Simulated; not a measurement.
**Work function of Cu(110): what the settings cost and change**

How far do cutoff, k-mesh and smearing move the work function of Cu(110)?

Program: an electronic-structure code. Level of theory: plane-wave DFT, PBE, built-in PAW. Results are calculated unless marked as measured.

The experiments to compare with:

For Cu (clean (110) face, a compiled value), “Anisotropic work function of elemental crystals” (2019, arxiv:1902.07811) quotes earlier work: work function (clean (110) face, a compiled value) 4.56 eV.

This is a report of a sequence of runs, with most program output left out.

### Step 1. The starting structure

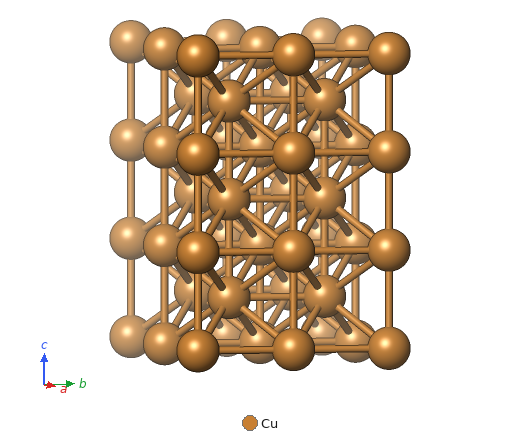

Start, viewed from the side, with the c axis up; copper orange. 2×2×1 cells are drawn. Some periodic images of atoms are drawn too.

The cell holds 7 atoms: 7 Cu. Its edges and angles: a = 3.610 Å, b = 2.553 Å, c = 25.658 Å, α = 90.0°, β = 90.0°, γ = 90.0°. Vacuum lies along c.

### Step 2. Run, setting cutoff 200 eV

A work function rests on the faint tail of the density, so the SCF threshold is tight. The cutoff is raised first; then mesh and smearing are varied at the default cutoff.

File input.yaml:

```yaml
crystal:
  lattice:
    - [3.61, 0.0, 0.0]
    - [0.0, 2.5526554801, 0.0]
    - [0.0, 0.0, 25.6579664403]
  atoms:
    - { symbol: Cu, position: [0.0, 0.0, 0.3507682505] }
    - { symbol: Cu, position: [0.5, 0.5, 0.400512167] }
    - { symbol: Cu, position: [0.0, 0.0, 0.4502560835] }
    - { symbol: Cu, position: [0.5, 0.5, 0.5] }
    - { symbol: Cu, position: [0.0, 0.0, 0.5497439165] }
    - { symbol: Cu, position: [0.5, 0.5, 0.599487833] }
    - { symbol: Cu, position: [0.0, 0.0, 0.6492317495] }
kpoints:
  mp_grid: { grid: [11, 16, 1] }
hamiltonian:
  xc: pbe
scf:
  occupations: { method: fermi_dirac, width: 0.1 }
  convergence: { dr2_threshold: 1.0e-09 }
efield:
  axis: 3
  dipole_correction: true
  ramp_position: 0.97
  ramp_width: 0.06
basis:
  ecutwfc: "200 eV"
output:
  write_potential: true
  write_density: true
  volumetric_format: npy
  elf: true
```

On the command line:

```console
$ dft run input.yaml --threads 2 --pin off --max-ram 3072MiB --backend cpu --events-out ev --progress --plain --runs-dir out
```

Elapsed: 79 s, on 2 threads of Arm Neoverse N1, shared host; peak memory 0.57 GiB; 2.3 min of CPU time.

This step gave:

```yaml
energy_at_zero_smearing: -46267.8847 eV
work_function_upper_face: 4.884 eV
```

Running mean over 1.276 Å of the planar mean; the ramp of the sawtooth is left out. The electron's electrostatic potential energy less the Fermi level by z:

| z (Å) | electron's electrostatic potential energy less the Fermi level (eV) |
| --- | --- |
| 3 | 4.80 |
| 4 | 4.72 |
| 5 | 4.60 |
| 6 | 4.43 |
| 7 | 4.02 |
| 8 | 0.926 |
| 9 | -6.83 |
| 10 | -7.81 |
| 11 | -7.87 |
| 12 | -7.84 |
| 13 | -7.84 |
| 14 | -7.84 |
| 15 | -7.87 |
| 16 | -7.74 |
| 17 | -4.77 |
| 18 | 2.89 |
| 19 | 4.22 |
| 20 | 4.50 |
| 21 | 4.65 |
| 22 | 4.75 |

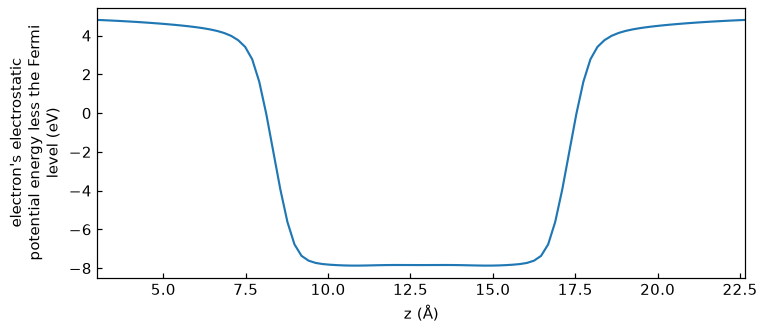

Electron's electrostatic potential energy less the Fermi level, plotted against z.

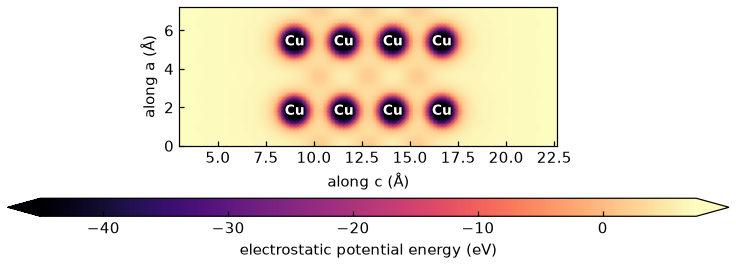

Electrostatic potential energy in the ca plane at fractional y = 0.000, with atoms of Cu within 0.2 Å of it. With pseudopotentials it is smooth inside the atoms' cores, unlike the true potential. The map starts off the cell's origin, so that atoms lie inside it. The far vacuum is left out of the map.

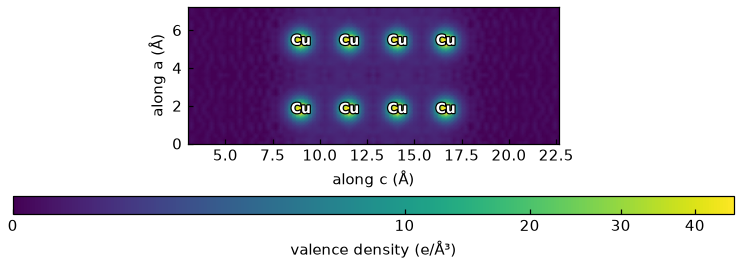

Valence density in the ca plane at fractional y = 0.000, with atoms of Cu within 0.2 Å of it. It is the smooth field of the valence electrons, not physical close to the nuclei. The map starts off the cell's origin, so that atoms lie inside it. The colour scale is stretched toward low values. The far vacuum is left out of the map.

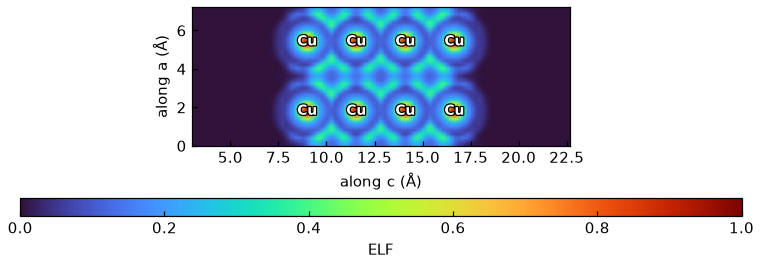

ELF in the ca plane at fractional y = 0.000, with atoms of Cu within 0.2 Å of it. It is the smooth field of the valence electrons, not physical close to the nuclei. The map starts off the cell's origin, so that atoms lie inside it. The far vacuum is left out of the map.

The work function is 4.884 eV. The program marks this work function as in doubt.

### Step 3. Run

input.yaml, as its differences from that of step 2:

```diff
@@ -26,3 +26,3 @@
 basis:
-  ecutwfc: "200 eV"
+  ecutwfc: "300 eV"
 output:
@@ -31,2 +31 @@
   volumetric_format: npy
-  elf: true
```

Run time: 2.4 min. Hardware: 2 threads; peak memory 0.82 GiB; 3.9 min of CPU time.

The work function is 4.316 eV, -0.567 eV from the run “cutoff 200 eV”, at 1.7 times its CPU time.

### Step 4. Run

input.yaml, as its differences from that of step 3:

```diff
@@ -26,3 +26,3 @@
 basis:
-  ecutwfc: "300 eV"
+  ecutwfc: "420 eV"
 output:
```

Elapsed: 2.9 min, on 2 threads; peak memory 1.2 GiB.

The work function is 4.317 eV, -0.567 eV from the run “cutoff 200 eV”, at 2.2 times its CPU time.

### Step 5. Slab

input.yaml, as its differences from that of step 4:

```diff
@@ -26,3 +26,3 @@
 basis:
-  ecutwfc: "420 eV"
+  ecutwfc: "600 eV"
 output:
```

Elapsed: 4.8 min, on 2 threads; peak memory 1.8 GiB.

The work function is 4.316 eV, -0.001 eV from the run “cutoff 420 eV”, at 1.7 times its CPU time.

### Step 6. Run

input.yaml, as its differences from that of step 5:

```diff
@@ -14,3 +14,3 @@
 kpoints:
-  mp_grid: { grid: [11, 16, 1] }
+  mp_grid: { grid: [2, 3, 1] }
 hamiltonian:
@@ -25,4 +25,2 @@
   ramp_width: 0.06
-basis:
-  ecutwfc: "600 eV"
 output:
```

Elapsed: 17 s, on 2 threads; peak memory 0.47 GiB.

The work function is 4.242 eV, -0.075 eV from the run “cutoff 420 eV”, at 0.073 times its CPU time.

### Step 7. Run

input.yaml, as its differences from that of step 6:

```diff
@@ -14,3 +14,3 @@
 kpoints:
-  mp_grid: { grid: [2, 3, 1] }
+  mp_grid: { grid: [4, 5, 1] }
 hamiltonian:
```

It took 36 s on 2 threads; peak memory 0.55 GiB.

The work function is 4.373 eV, +0.056 eV from the run “cutoff 420 eV”, at 0.16 times its CPU time.

### Step 8. Slab

input.yaml, as its differences from that of step 7:

```diff
@@ -14,3 +14,3 @@
 kpoints:
-  mp_grid: { grid: [4, 5, 1] }
+  mp_grid: { grid: [7, 11, 1] }
 hamiltonian:
```

It took 1.8 min on 2 threads; peak memory 0.76 GiB; 2.5 min of CPU time.

The work function is 4.315 eV, -0.002 eV from the run “cutoff 420 eV”, at 0.49 times its CPU time.

### Step 9. Slab

input.yaml, as its differences from that of step 8:

```diff
@@ -14,3 +14,3 @@
 kpoints:
-  mp_grid: { grid: [7, 11, 1] }
+  mp_grid: { grid: [16, 24, 1] }
 hamiltonian:
```

It took 6.8 min on 2 threads; peak memory 2.1 GiB; 12 min of CPU time.

The work function is 4.317 eV, +0.000 eV from the run “cutoff 420 eV”, at 2.4 times its CPU time.

### Step 10. Run

input.yaml, as its differences from that of step 9:

```diff
@@ -14,3 +14,3 @@
 kpoints:
-  mp_grid: { grid: [16, 24, 1] }
+  mp_grid: { grid: [11, 16, 1] }
 hamiltonian:
@@ -18,3 +18,3 @@
 scf:
-  occupations: { method: fermi_dirac, width: 0.1 }
+  occupations: { method: gaussian, width: 0.05 }
   convergence: { dr2_threshold: 1.0e-09 }
```

Run time: 3.5 min. Hardware: 2 threads; peak memory 1.2 GiB.

The work function is 4.309 eV, -0.008 eV from the run “cutoff 420 eV”, at 1.1 times its CPU time.

### Step 11. Slab

input.yaml, as its differences from that of step 10:

```diff
@@ -18,3 +18,3 @@
 scf:
-  occupations: { method: gaussian, width: 0.05 }
+  occupations: { method: methfessel_paxton, width: 0.2 }
   convergence: { dr2_threshold: 1.0e-09 }
```

Run time: 4.1 min. Hardware: 2 threads; peak memory 1.2 GiB.

The work function is 4.311 eV, -0.006 eV from the run “cutoff 420 eV”, at 1.1 times its CPU time.

### Step 12. Run

input.yaml, as its differences from that of step 11:

```diff
@@ -18,3 +18,3 @@
 scf:
-  occupations: { method: methfessel_paxton, width: 0.2 }
+  occupations: { method: fermi_dirac, width: 0.3 }
   convergence: { dr2_threshold: 1.0e-09 }
```

Run time: 3.5 min. Hardware: 2 threads; peak memory 1.3 GiB; 6.2 min of CPU time.

The work function is 4.370 eV, +0.053 eV from the run “cutoff 420 eV”, at 1.2 times its CPU time.

### Step 13. Run

input.yaml, as its differences from that of step 12:

```diff
@@ -18,3 +18,3 @@
 scf:
-  occupations: { method: fermi_dirac, width: 0.3 }
+  occupations: { method: cold, width: 0.1 }
   convergence: { dr2_threshold: 1.0e-09 }
```

Wall time 2.8 min (2 threads); peak memory 1.2 GiB; 5.4 min of CPU time.

The work function is 4.309 eV, -0.008 eV from the run “cutoff 420 eV”, at 1.1 times its CPU time.

### Step 14. Side by side

Times are for 2 threads of Arm Neoverse N1, shared host. The runs compared:

| no. | setting | work function, upper face (eV) | time | memory (GiB) |
| --- | --- | --- | --- | --- |
| 1 | cutoff 200 eV | 4.884 | 79 s | 0.57 |
| 2 | cutoff 300 eV | 4.316 | 2.4 min | 0.82 |
| 3 | cutoff 420 eV | 4.317 | 2.9 min | 1.2 |
| 4 | cutoff 600 eV | 4.316 | 4.8 min | 1.8 |
| 5 | mesh 2x3 | 4.242 | 17 s | 0.47 |
| 6 | mesh 4x5 | 4.373 | 36 s | 0.55 |
| 7 | mesh 7x11 | 4.315 | 1.8 min | 0.76 |
| 8 | mesh 16x24 | 4.317 | 6.8 min | 2.1 |
| 9 | Gaussian smearing 0.05 eV | 4.309 | 3.5 min | 1.2 |
| 10 | methfessel_paxton smearing 0.2 eV | 4.311 | 4.1 min | 1.2 |
| 11 | fermi_dirac smearing 0.3 eV | 4.370 | 3.5 min | 1.3 |
| 12 | cold smearing 0.1 eV | 4.309 | 2.8 min | 1.2 |

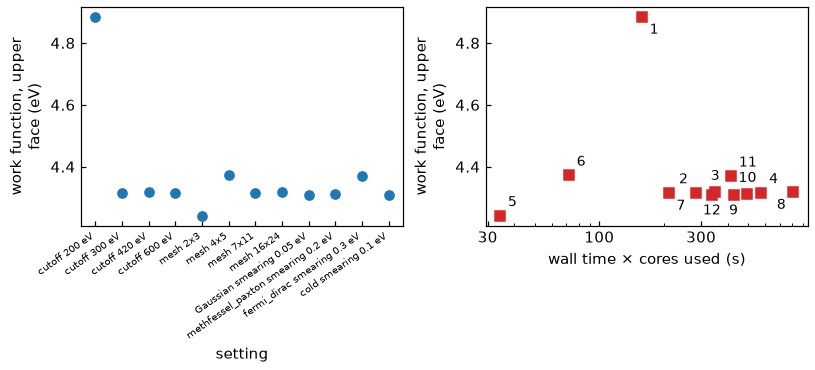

The series as plots; the last panel sets the first result against cost, with the runs numbered as in the table.

### Step 15. Varying the input

An input spoilt on purpose, to show how the run answers: it repeats the earlier run “cutoff 200 eV” with efield.amplitude to 1.5, and scf.max_iter set to 100; its output block differs too.

input.yaml, as its differences from that of step 13:

```diff
@@ -18,4 +18,5 @@
 scf:
-  occupations: { method: cold, width: 0.1 }
+  occupations: { method: fermi_dirac, width: 0.1 }
   convergence: { dr2_threshold: 1.0e-09 }
+  max_iter: 100
 efield:
@@ -25,2 +26,5 @@
   ramp_width: 0.06
+  amplitude: 1.5
+basis:
+  ecutwfc: "200 eV"
 output:
```

Elapsed: 89 s, on 2 threads; peak memory 0.55 GiB.

The fault (a field far too strong) makes this run a check alone; its numbers are not taken further.

### Step 16. Summary of results

```yaml
work_function_cutoff_200_ev: 4.884 eV
work_function_cutoff_420_ev: 4.317 eV
work_function_cutoff_600_ev: 4.316 eV
work_function_mesh_2x3: 4.242 eV
```

What this shows: The run at the highest cutoff gives 4.32 eV, and the settings tried spread the value from 4.24 to 4.88 eV. Against 600 eV, a cutoff of 200 eV is off by +0.567 eV. Against 600 eV, a cutoff of 420 eV is off by +0.001 eV. Against the finest mesh, 16 points along a, the coarser ones are off by -0.08 (2), +0.06 (4) and -0.00 (7) eV. The smearing schemes and widths spread it over 0.06 eV. The program marks the value as in doubt in “cutoff 200 eV”. The ladder's slabs use the tabulated experimental lattice constant (two decimals; a low-temperature value for the alkali metals). In 1 run of the series (cutoff 200 eV) the program warns that electrons reach the sawtooth's ramp, which makes dipole and work function less sure.

Comparison with the measured values:

| quantity | measured | cutoff 600 eV |
| --- | --- | --- |
| work function (clean (110) face, a compiled value) (eV) | 4.56 | 4.32 (-0.24 eV) |

Measured values from arxiv:1902.07811 (2019).

Verdict: The work function is off by -0.24 eV: fair agreement. The grades are ours: good and fair within 3 and 7 % for the work function. No cell relaxation is part of this session.

[Logs are printed without paths, hosts, clocks, repeated set-up lines and the standing remarks that a program may print on its own settings, such as how far it seeks lower states.]

[Hosts, paths, dates, database ids (printed as entryN), source tags and the programs' standing remarks are cut or masked in the printed files.]

[Maps of the electrostatic potential energy from the program leave out the sawtooth potential of an applied field or a dipole correction, so their vacuum need not be flat; planar profiles and work functions include it.]
